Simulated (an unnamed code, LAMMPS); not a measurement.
# S in place of O at several sites of amorphous SiO1.8 (101 atoms)

Aim: make S in place of O at several sites of amorphous SiO1.8 (101 atoms), relax each, and compare their energies.

Program: the unnamed code. Level of theory: Kohn-Sham DFT, PBE, PAW (set soft_2), plane waves. Results are calculated unless marked as measured.

## 1. The structure

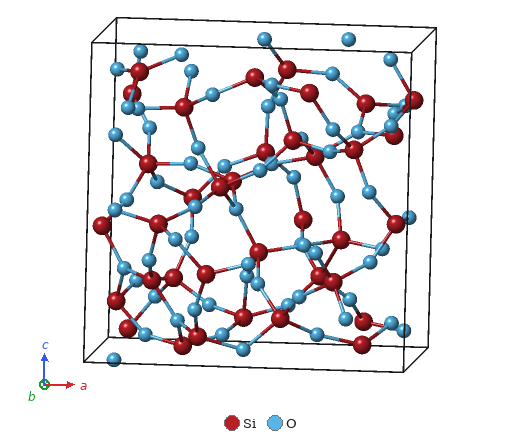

The cell as given, slightly off an axis (silicon red, oxygen blue). Bonds to atoms that aren't drawn are left out.

The cell holds 101 atoms: 36 Si and 65 O. Its edges and angles: a = 11.593 Å, b = 11.593 Å, c = 11.593 Å, α = 90.0°, β = 90.0°, γ = 90.0°. 101 atoms (36 Si, 65 O) placed at random at 2.19 g/cm³, melted at 5000 K for 10 ps at fixed volume with the Tersoff Si-O potential (Munetoh et al., Comput. Mater. Sci. 39, 334 (2007)). Quenched from 5000 K to 300 K at 20 K/ps and fixed volume, annealed at 1900 K for 50 ps, held 5 ps, then minimised at fixed cell.

What the set-up can't give: The quench rate of 20 K/ps is orders of magnitude faster than experiment, which tends to freeze in extra defects. The starting topology of bonds comes from the classical model, and needn't be the one that DFT or experiment would give. The Brillouin zone is sampled at Γ only, in a cell whose shortest periodic width is 12 Å.

## 2. Single point at the start

The forces at the start show how far the geometry lies from a minimum of this functional.

input.yaml reads:

```yaml
crystal:
  lattice:
    - [11.5928, 0.0, 0.0]
    - [0.0, 11.5928, 0.0]
    - [0.0, 0.0, 11.5928]
  atoms:
    - { symbol: Si, position: [0.9481, 0.22546, 0.44427] }
    - { symbol: Si, position: [0.58813, 0.30476, 0.13126] }
    - { symbol: Si, position: [0.44659, 0.65622, 0.10294] }
    - { symbol: Si, position: [0.21702, 0.76543, 0.21107] }
    - { symbol: Si, position: [0.33739, 0.21989, 0.07371] }
    - { symbol: Si, position: [0.18027, 0.34842, 0.23494] }
    - { symbol: Si, position: [0.49413, 0.23812, 0.88752] }
    - { symbol: Si, position: [0.98622, 0.33541, 0.82434] }
    - { symbol: Si, position: [0.48883, 0.83481, 0.60662] }
    - { symbol: Si, position: [0.8015, 0.9315, 0.07973] }
    - { symbol: Si, position: [0.05518, 0.55095, 0.1504] }
    - { symbol: Si, position: [0.55302, 0.79354, 0.87075] }
    - { symbol: Si, position: [0.76381, 0.1275, 0.26478] }
    - { symbol: Si, position: [0.81329, 0.19147, 0.67505] }
    - { symbol: Si, position: [0.26069, 0.89284, 0.45241] }
    - { symbol: Si, position: [0.13474, 0.68328, 0.57127] }
    - { symbol: Si, position: [0.21071, 0.15848, 0.42668] }
    - { symbol: Si, position: [0.67483, 0.7403, 0.23302] }
    - { symbol: Si, position: [0.06811, 0.90448, 0.03691] }
    - { symbol: Si, position: [0.90897, 0.57274, 0.69302] }
    - { symbol: Si, position: [0.14256, 0.11918, 0.90342] }
    - { symbol: Si, position: [0.80221, 0.78611, 0.77263] }
    - { symbol: Si, position: [0.3722, 0.04438, 0.28329] }
    - { symbol: Si, position: [0.40515, 0.60746, 0.53211] }
    - { symbol: Si, position: [0.60305, 0.95052, 0.39006] }
    - { symbol: Si, position: [0.06366, 0.88079, 0.7728] }
    - { symbol: Si, position: [0.75022, 0.59009, 0.36031] }
    - { symbol: Si, position: [0.27337, 0.4616, 0.02417] }
    - { symbol: Si, position: [0.68062, 0.04535, 0.85982] }
    - { symbol: Si, position: [0.38581, 0.35639, 0.53191] }
    - { symbol: Si, position: [0.60852, 0.36903, 0.68388] }
    - { symbol: Si, position: [0.00981, 0.48868, 0.38882] }
    - { symbol: Si, position: [0.5016, 0.48453, 0.32168] }
    - { symbol: Si, position: [0.83761, 0.41721, 0.04814] }
    - { symbol: Si, position: [0.66005, 0.63158, 0.61471] }
    - { symbol: Si, position: [0.26724, 0.34836, 0.77885] }
    - { symbol: O, position: [0.49261, 0.84146, 0.75044] }
    - { symbol: O, position: [0.12403, 0.33464, 0.77074] }
    - { symbol: O, position: [0.08441, 0.4587, 0.26119] }
    - { symbol: O, position: [0.10812, 0.67161, 0.20749] }
    - { symbol: O, position: [0.35909, 0.87255, 0.55623] }
    - { symbol: O, position: [0.15309, 0.8705, 0.14294] }
    - { symbol: O, position: [0.2746, 0.0289, 0.39041] }
    - { symbol: O, position: [0.51019, 0.37301, 0.23191] }
    - { symbol: O, position: [0.97823, 0.3655, 0.45487] }
    - { symbol: O, position: [0.06413, 0.2374, 0.90003] }
    - { symbol: O, position: [0.60934, 0.82616, 0.32362] }
    - { symbol: O, position: [0.92001, 0.51718, 0.11095] }
    - { symbol: O, position: [0.51997, 0.69073, 0.58306] }
    - { symbol: O, position: [0.27149, 0.63144, 0.58109] }
    - { symbol: O, position: [0.48562, 0.71296, 0.97004] }
    - { symbol: O, position: [0.33432, 0.11226, 0.16628] }
    - { symbol: O, position: [0.28026, 0.44095, 0.88474] }
    - { symbol: O, position: [0.91976, 0.86764, 0.76386] }
    - { symbol: O, position: [0.17913, 0.22832, 0.30676] }
    - { symbol: O, position: [0.50516, 0.02582, 0.32076] }
    - { symbol: O, position: [0.78944, 0.66315, 0.69362] }
    - { symbol: O, position: [0.69806, 0.38685, 0.07805] }
    - { symbol: O, position: [0.08966, 0.84807, 0.90898] }
    - { symbol: O, position: [0.87264, 0.19893, 0.325] }
    - { symbol: O, position: [0.64152, 0.4991, 0.34692] }
    - { symbol: O, position: [0.26908, 0.16422, 0.95767] }
    - { symbol: O, position: [0.56984, 0.3318, 0.81451] }
    - { symbol: O, position: [0.58362, 0.67967, 0.14354] }
    - { symbol: O, position: [0.92444, 0.23194, 0.74975] }
    - { symbol: O, position: [0.15096, 0.52653, 0.04996] }
    - { symbol: O, position: [0.45873, 0.59362, 0.23773] }
    - { symbol: O, position: [0.91783, 0.45361, 0.7708] }
    - { symbol: O, position: [0.31122, 0.39044, 0.64955] }
    - { symbol: O, position: [0.65296, 0.20152, 0.20914] }
    - { symbol: O, position: [0.11713, 0.01738, 0.79869] }
    - { symbol: O, position: [0.47858, 0.25726, 0.03458] }
    - { symbol: O, position: [0.73216, 0.63716, 0.49212] }
    - { symbol: O, position: [0.69371, 0.80577, 0.86111] }
    - { symbol: O, position: [0.07374, 0.1606, 0.46575] }
    - { symbol: O, position: [0.86571, 0.17076, 0.54594] }
    - { symbol: O, position: [0.36263, 0.25172, 0.82864] }
    - { symbol: O, position: [0.90906, 0.34454, 0.94887] }
    [... 17 atom lines left out ...]
    - { symbol: O, position: [0.31775, 0.24181, 0.47754] }
    - { symbol: O, position: [0.75395, 0.08324, 0.74517] }
    - { symbol: O, position: [0.26692, 0.80524, 0.33846] }
    - { symbol: O, position: [0.09188, 0.03902, 0.00725] }
    - { symbol: O, position: [0.88376, 0.54196, 0.3403] }
    - { symbol: O, position: [0.51149, 0.32537, 0.59054] }
kpoints:
  mp_grid: { grid: [1, 1, 1] }
hamiltonian:
  xc: pbe
scf:
  occupations: { method: fermi_dirac, width: 0.025 }
output:
  forces: true
```

On the command line:

```bash
dft run input.yaml --threads 4 --pin off --max-ram 8192MiB --backend cpu --events-out ev --progress --plain --runs-dir out
```

Numbers of over 12 decimals in the logs are rounded to 6 here.

The log of the run:

```text
[...]
Pseudopotentials: kind: paw
Pseudopotential: Si, paw, valence charge 4, recommended cutoff 420 eV (normal), Si.paw
Pseudopotential: O, paw, valence charge 6, recommended cutoff 420 eV (normal), O.paw
[... 5 lines on functional and potentials left out ...]
Crystal: 101 atoms, lattice volume = 1557.991 Å³
Basis set: ecut = 420 eV, 30551 PW (Γ), exchange–correlation on 160×160×160 points (8 copies of the dense FFT grid, shifted against one another)
Bands: 368, of which v1, the nominal top of the filled ones, is band 267 counted from 1 (266 counted from 0)
Symmetry: 1 space group operations
Space group: P1 (ITA 1), of the structure as read, at distance tolerance 1.2e-4 Å
k-points: 1
[... 5 lines on functional and potentials left out ...]
Initial density: superposition of atomic densities (neutral atoms: chi_scale 0, normalization atom), corrected by the library's trained network
Initial wavefunctions: pseudopotential atomic-orbital guess
[...]
SCF iter   1: F=—  HF=-59823.445297 eV  |F-HF|=—  |Δ(HF+E_count)|=         —  Δρ=9.73e-3  dr2=4.09e0  ethr=1.77e-3  ⟨swp⟩=6.0  Hψ=1772  notcnv=0  defer=53
preconditioner: auto → Resta (q_TF=auto, 2.282 Å⁻¹)  ε∞=3.1  [insulator: Δε(μ)=0.383 eV  Ē_g=14.820 eV  σ=0.025 eV  W_gap=1.00  n_scr=304 (ndim 8)  ℏωp=21.7 eV  f_vac=0.217  D(μ)=0.08/eV (n_scr^D=0)  ε∞_Penn≈3.1]
SCF iter   2: F=—  HF=-59822.993595 eV  |F-HF|=—  |Δ(HF+E_count)|=   4.52e-1  Δρ=7.08e-3  dr2=2.13e0  ethr=7.66e-4  ⟨swp⟩=2.0  Hψ=435  notcnv=0  defer=91
preconditioner: auto → LDOS  [insulator: Δε(μ)=0.100 eV  Ē_g=14.587 eV  σ=0.025 eV  W_gap=0.76  n_scr=304 (ndim 8)  ℏωp=21.5 eV  f_vac=0.217  D(μ)=17.09/eV (n_scr^D=80)  ε∞_Penn≈3.2  β→1.0]
SCF iter   3: F=—  HF=-59822.836132 eV  |F-HF|=—  |Δ(HF+E_count)|=   1.57e-1  Δρ=2.30e-3  dr2=2.28e-1  ethr=3.99e-4  ⟨swp⟩=2.0  Hψ=295  notcnv=0  defer=32
automatic band count: iteration 3 solves 309 bands in place of 368: the levels show a gap, and the empty bands left out lie too high to hold charge; the band table lists the bands solved (type scf.n_extra_bands for more)
SCF iter   4: F=—  HF=-59822.835820 eV  |F-HF|=—  |Δ(HF+E_count)|=   3.12e-4  Δρ=2.10e-3  dr2=1.47e-1  ethr=4.27e-5  ⟨swp⟩=3.0  Hψ=496  notcnv=0  defer=32
SCF iter   5: F=—  HF=-59822.818756 eV  |F-HF|=—  |Δ(HF+E_count)|=   1.71e-2  Δρ=7.58e-4  dr2=1.99e-2  ethr=2.74e-5  ⟨swp⟩=4.0  Hψ=392  notcnv=0  defer=29
[...]
SCF iter  13: F=—  HF=-59822.818790 eV  |F-HF|=—  |Δ(HF+E_count)|=   5.28e-9  Δρ=2.46e-6  dr2=1.38e-7  ethr=1.47e-10  ⟨swp⟩=3.0  Hψ=494  notcnv=0  defer=29
SCF iter  14: F=-59822.818790 eV  HF=-59822.818790 eV  |F-HF|=1.30e-8  |Δ(HF+E_count)|=   9.88e-9  Δρ=1.23e-6  dr2=3.15e-8  ethr=1.87e-11  ⟨swp⟩=4.0  Hψ=1023  notcnv=0
SCF 1 converged in 14 iterations: F = -59822.818790 eV  dr2 = 3.15e-8
[...]
SCF converged after 14 iterations
Free energy (F): -59822.818790 eV
Harris-Foulkes:  -59822.818790 eV  (|F-HF|=1.30e-8)
Internal energy: -59822.805001 eV  (E = F + TS)
E sigma→0 (E₀):  -59822.811896 eV
Entropy (-TS):   -0.013789 eV (-0.137 meV/atom)
Fermi energy:    5.238088 eV
--- Per-component energies (eV) ---
[...]
Σ components = -59822.818790   (vs F -59822.818790, Δ=0.00e0)
--- Forces (eV/Å), atoms counted from 1 ---
  atom   1  Si    -0.45020094    -0.67917198     0.76100624
  atom   2  Si     2.91691804     1.37664684     3.00322849
  atom   3  Si     0.45498183     0.12576494     1.17916375
  atom   4  Si     1.12018838     0.51045518    -0.84626640
[...]
atom 101  O      0.32997544    -0.32186277    -0.49059222
  max |Σ_I F_I| component: 3.61e-5 eV/Å
```

Wall time 16 s (4 threads of Arm Neoverse V2, shared host); peak memory 1.8 GiB; 61 s of CPU time.

The r.m.s. force at the start is 1.6 eV/Å.

## 3. Relaxation

With the cell held, the atoms are moved downhill towards a nearby minimum.

input.yaml reads:

```yaml
crystal:
  lattice:
    - [11.5928, 0.0, 0.0]
    - [0.0, 11.5928, 0.0]
    - [0.0, 0.0, 11.5928]
  atoms:
    [... the 101 atom lines of step 2 ...]
kpoints:
  mp_grid: { grid: [1, 1, 1] }
hamiltonian:
  xc: pbe
scf:
  occupations: { method: fermi_dirac, width: 0.025 }
output:
  forces: true
relax:
  f_tol: 0.05
  max_steps: 120
```

The log of the run:

```text
[...]
Crystal: 101 atoms, lattice volume = 1557.991 Å³
Basis set: ecut = 420 eV, 30551 PW (Γ), exchange–correlation on 160×160×160 points (8 copies of the dense FFT grid, shifted against one another)
Bands: 368, of which v1, the nominal top of the filled ones, is band 267 counted from 1 (266 counted from 0)
Symmetry: 1 space group operations
[...]
k-points: 1
[...]
SCF iter   1: F=—  HF=-59823.445297 eV  |F-HF|=—  |Δ(HF+E_count)|=         —  Δρ=9.73e-3  dr2=4.09e0  ethr=1.77e-3  ⟨swp⟩=6.0  Hψ=1772  notcnv=0  defer=53
[...]
SCF iter   8: F=—  HF=-59822.818802 eV  |F-HF|=—  |Δ(HF+E_count)|=   2.12e-5  Δρ=8.18e-5  dr2=2.26e-4  ethr=1.96e-7  ⟨swp⟩=2.0  Hψ=288  notcnv=0  defer=88
SCF iter   9: F=-59822.818769 eV  HF=-59822.818792 eV  |F-HF|=2.23e-5  |Δ(HF+E_count)|=   1.01e-5  Δρ=3.62e-5  dr2=3.82e-5  ethr=1.17e-8  ⟨swp⟩=3.0  Hψ=1259  notcnv=0
SCF 1 converged in 9 iterations: F = -59822.818769 eV  dr2 = 3.82e-5
[...]
relax step   1: F+E_penalty+E_count = -59822.81876938 eV  Δ(F+E_penalty+E_count) = +0.000e0 eV  max|allowed force component| = 6.356e0 eV/Å  Δτ_max = 0.0000 Å  (9 SCF iters, dr2 threshold 6.25e-5 eV, accepted)
[...]
relax step   2: F+E_penalty+E_count = -59833.65120363 eV  Δ(F+E_penalty+E_count) = -1.083e1 eV  max|allowed force component| = 3.556e0 eV/Å  Δτ_max = 0.1969 Å  (10 SCF iters, dr2 threshold 1.00e-4 eV, accepted)
[...]
relax step   3: F+E_penalty+E_count = -59839.91000278 eV  Δ(F+E_penalty+E_count) = -6.259e0 eV  max|allowed force component| = 2.909e0 eV/Å  Δτ_max = 0.1950 Å  (11 SCF iters, dr2 threshold 1.00e-4 eV, accepted)
relax step   4: F+E_penalty+E_count = -59844.58338982 eV  Δ(F+E_penalty+E_count) = -4.673e0 eV  max|allowed force component| = 2.028e0 eV/Å  Δτ_max = 0.1973 Å  (13 SCF iters, dr2 threshold 1.00e-4 eV, accepted)
relax step   5: F+E_penalty+E_count = -59847.58194626 eV  Δ(F+E_penalty+E_count) = -2.999e0 eV  max|allowed force component| = 1.600e0 eV/Å  Δτ_max = 0.2000 Å  (11 SCF iters, dr2 threshold 1.00e-4 eV, accepted)
relax step   6: F+E_penalty+E_count = -59849.25722005 eV  Δ(F+E_penalty+E_count) = -1.675e0 eV  max|allowed force component| = 1.099e0 eV/Å  Δτ_max = 0.1948 Å  (12 SCF iters, dr2 threshold 1.00e-4 eV, accepted)
relax step   7: F+E_penalty+E_count = -59850.53788658 eV  Δ(F+E_penalty+E_count) = -1.281e0 eV  max|allowed force component| = 9.767e-1 eV/Å  Δτ_max = 0.2000 Å  (15 SCF iters, dr2 threshold 1.00e-4 eV, accepted)
relax step   8: F+E_penalty+E_count = -59851.42791312 eV  Δ(F+E_penalty+E_count) = -8.900e-1 eV  max|allowed force component| = 7.987e-1 eV/Å  Δτ_max = 0.1970 Å  (11 SCF iters, dr2 threshold 1.00e-4 eV, accepted)
relax step   9: F+E_penalty+E_count = -59852.13401143 eV  Δ(F+E_penalty+E_count) = -7.061e-1 eV  max|allowed force component| = 6.259e-1 eV/Å  Δτ_max = 0.1944 Å  (12 SCF iters, dr2 threshold 1.00e-4 eV, accepted)
relax step  10: F+E_penalty+E_count = -59852.59344747 eV  Δ(F+E_penalty+E_count) = -4.594e-1 eV  max|allowed force component| = 6.280e-1 eV/Å  Δτ_max = 0.2000 Å  (10 SCF iters, dr2 threshold 1.00e-4 eV, accepted)
relax step  11: F+E_penalty+E_count = -59853.01058985 eV  Δ(F+E_penalty+E_count) = -4.171e-1 eV  max|allowed force component| = 5.164e-1 eV/Å  Δτ_max = 0.1925 Å  (9 SCF iters, dr2 threshold 1.00e-4 eV, accepted)
relax step  12: F+E_penalty+E_count = -59853.26862161 eV  Δ(F+E_penalty+E_count) = -2.580e-1 eV  max|allowed force component| = 7.605e-1 eV/Å  Δτ_max = 0.1950 Å  (9 SCF iters, dr2 threshold 1.00e-4 eV, accepted)
relax step  13: F+E_penalty+E_count = -59853.56173157 eV  Δ(F+E_penalty+E_count) = -2.931e-1 eV  max|allowed force component| = 6.592e-1 eV/Å  Δτ_max = 0.1715 Å  (7 SCF iters, dr2 threshold 1.00e-4 eV, accepted)
relax step  14: F+E_penalty+E_count = -59853.84086129 eV  Δ(F+E_penalty+E_count) = -2.791e-1 eV  max|allowed force component| = 4.683e-1 eV/Å  Δτ_max = 0.1938 Å  (7 SCF iters, dr2 threshold 1.00e-4 eV, accepted)
relax step  15: F+E_penalty+E_count = -59854.10284654 eV  Δ(F+E_penalty+E_count) = -2.620e-1 eV  max|allowed force component| = 7.324e-1 eV/Å  Δτ_max = 0.1950 Å  (8 SCF iters, dr2 threshold 1.00e-4 eV, accepted)
relax step  16: F+E_penalty+E_count = -59854.41029605 eV  Δ(F+E_penalty+E_count) = -3.074e-1 eV  max|allowed force component| = 5.973e-1 eV/Å  Δτ_max = 0.1928 Å  (7 SCF iters, dr2 threshold 1.00e-4 eV, accepted)
relax step  17: F+E_penalty+E_count = -59854.72267842 eV  Δ(F+E_penalty+E_count) = -3.124e-1 eV  max|allowed force component| = 1.039e0 eV/Å  Δτ_max = 0.1927 Å  (7 SCF iters, dr2 threshold 1.00e-4 eV, accepted)
relax step  18: F+E_penalty+E_count = -59854.99786397 eV  Δ(F+E_penalty+E_count) = -2.752e-1 eV  max|allowed force component| = 1.222e0 eV/Å  Δτ_max = 0.1943 Å  (7 SCF iters, dr2 threshold 1.00e-4 eV, accepted)
relax step  19: F+E_penalty+E_count = -59855.18110611 eV  Δ(F+E_penalty+E_count) = -1.832e-1 eV  max|allowed force component| = 7.622e-1 eV/Å  Δτ_max = 0.1097 Å  (6 SCF iters, dr2 threshold 1.00e-4 eV, accepted)
relax step  20: F+E_penalty+E_count = -59855.40712792 eV  Δ(F+E_penalty+E_count) = -2.260e-1 eV  max|allowed force component| = 5.248e-1 eV/Å  Δτ_max = 0.2000 Å  (7 SCF iters, dr2 threshold 1.00e-4 eV, accepted)
relax step  21: F+E_penalty+E_count = -59855.60156935 eV  Δ(F+E_penalty+E_count) = -1.944e-1 eV  max|allowed force component| = 8.351e-1 eV/Å  Δτ_max = 0.1655 Å  (7 SCF iters, dr2 threshold 1.00e-4 eV, accepted)
relax step  22: F+E_penalty+E_count = -59855.91196621 eV  Δ(F+E_penalty+E_count) = -3.104e-1 eV  max|allowed force component| = 6.188e-1 eV/Å  Δτ_max = 0.1937 Å  (7 SCF iters, dr2 threshold 1.00e-4 eV, accepted)
relax step  23: F+E_penalty+E_count = -59856.09474427 eV  Δ(F+E_penalty+E_count) = -1.828e-1 eV  max|allowed force component| = 1.323e0 eV/Å  Δτ_max = 0.1937 Å  (7 SCF iters, dr2 threshold 1.00e-4 eV, accepted)
relax step  24: F+E_penalty+E_count = -59856.14568002 eV  Δ(F+E_penalty+E_count) = -5.094e-2 eV  max|allowed force component| = 9.611e-1 eV/Å  Δτ_max = 0.1724 Å  (7 SCF iters, dr2 threshold 1.00e-4 eV, accepted)
[...]
relax step  41: F+E_penalty+E_count = -59858.53344583 eV  Δ(F+E_penalty+E_count) = -3.875e-1 eV  max|allowed force component| = 1.238e0 eV/Å  Δτ_max = 0.1954 Å  (6 SCF iters, dr2 threshold 1.00e-4 eV, accepted)
relax step  42: F+E_penalty+E_count = -59858.85839347 eV  Δ(F+E_penalty+E_count) = -3.249e-1 eV  max|allowed force component| = 8.035e-1 eV/Å  Δτ_max = 0.1911 Å  (6 SCF iters, dr2 threshold 1.00e-4 eV, accepted)
relax step  43: F+E_penalty+E_count = -59859.07793289 eV  Δ(F+E_penalty+E_count) = -2.195e-1 eV  max|allowed force component| = 4.556e-1 eV/Å  Δτ_max = 0.1613 Å  (6 SCF iters, dr2 threshold 1.00e-4 eV, accepted)
relax step  44: F+E_penalty+E_count = -59859.21394444 eV  Δ(F+E_penalty+E_count) = -1.360e-1 eV  max|allowed force component| = 2.880e-1 eV/Å  Δτ_max = 0.2000 Å  (6 SCF iters, dr2 threshold 6.68e-5 eV, accepted)
relax step  45: F+E_penalty+E_count = -59859.25082295 eV  Δ(F+E_penalty+E_count) = -3.688e-2 eV  max|allowed force component| = 3.141e-1 eV/Å  Δτ_max = 0.0675 Å  (5 SCF iters, dr2 threshold 2.67e-5 eV, accepted)
relax step  46: F+E_penalty+E_count = -59859.23767244 eV  Δ(F+E_penalty+E_count) = +1.315e-2 eV  max|allowed force component| = 7.222e-1 eV/Å  Δτ_max = 0.2000 Å  (7 SCF iters, dr2 threshold 3.94e-5 eV, rejected (line search))
relax step  47: F+E_penalty+E_count = -59859.31631334 eV  Δ(F+E_penalty+E_count) = -6.549e-2 eV  max|allowed force component| = 1.393e-1 eV/Å  Δτ_max = 0.0976 Å  (9 SCF iters, accepted)
relax step  48: F+E_penalty+E_count = -59859.34362916 eV  Δ(F+E_penalty+E_count) = -2.732e-2 eV  max|allowed force component| = 2.180e-1 eV/Å  Δτ_max = 0.1000 Å  (7 SCF iters, dr2 threshold 3.82e-6 eV, accepted)
relax step  49: F+E_penalty+E_count = -59859.35359935 eV  Δ(F+E_penalty+E_count) = -9.970e-3 eV  max|allowed force component| = 1.079e-1 eV/Å  Δτ_max = 0.0862 Å  (6 SCF iters, dr2 threshold 9.34e-6 eV, accepted)
relax step  50: F+E_penalty+E_count = -59859.36102402 eV  Δ(F+E_penalty+E_count) = -7.425e-3 eV  max|allowed force component| = 6.059e-2 eV/Å  Δτ_max = 0.0200 Å  (5 SCF iters, dr2 threshold 2.85e-6 eV, accepted)
relax step  51: F+E_penalty+E_count = -59859.31217138 eV  Δ(F+E_penalty+E_count) = +4.885e-2 eV  max|allowed force component| = 3.429e-1 eV/Å  Δτ_max = 0.2000 Å  (9 SCF iters, rejected (line search))
[...]
relax step  52: F+E_penalty+E_count = -59859.36918543 eV  Δ(F+E_penalty+E_count) = -8.161e-3 eV  max|allowed force component| = 4.377e-2 eV/Å  Δτ_max = 0.0572 Å  (9 SCF iters, accepted)
SCF converged after 9 iterations
Free energy (F): -59859.369185 eV
[...]
Internal energy: -59859.369185 eV  (E = F + TS)
E sigma→0 (E₀):  -59859.369185 eV
Fermi energy:    4.202815 eV
[...]
Σ components = -59859.369185   (vs F -59859.369185, Δ=0.00e0)
--- Forces (eV/Å), atoms counted from 1 ---
  atom   1  Si     0.00788833    -0.00308077     0.00281604
  atom   2  Si    -0.00025188    -0.00087199     0.00702006
  atom   3  Si     0.00692261    -0.00205064    -0.01569282
  atom   4  Si    -0.00190497     0.00354670    -0.00275551
[...]
atom 101  O      0.00224756     0.00411147     0.00492817
  max |Σ_I F_I| component: 1.44e-5 eV/Å
--- Relaxed structure (52 steps of the walk, 50 accepted, 0 SCFs on fresh bases) ---
  F+E_penalty+E_count = -59859.36918543 eV   max|allowed force component| = 4.377e-2 eV/Å
  atoms:
    - { symbol: Si, position: [0.963384, 0.229704, 0.461216] }
    - { symbol: Si, position: [0.706506, 0.368976, 0.169322] }
    - { symbol: Si, position: [0.421848, 0.619157, 0.148238] }
    - { symbol: Si, position: [0.210136, 0.770687, 0.206632] }
[...]
- { symbol: O, position: [0.527582, 0.320640, 0.595593] }
```

It took 9.5 min on 4 threads; peak memory 1.8 GiB; 37 min of CPU time.

The relaxation converged after 52 steps, 36.6 eV below its start, with a largest force component of 0.044 eV/Å.

[end of part 1 of 3]

[Logs are printed without paths, hosts, clocks, repeated set-up lines and the standing remarks that a program may print on its own settings, such as how far it seeks lower states.]

[Hosts, paths, dates, database ids (printed as entryN), source tags and the programs' standing remarks are cut or masked in the printed files.]
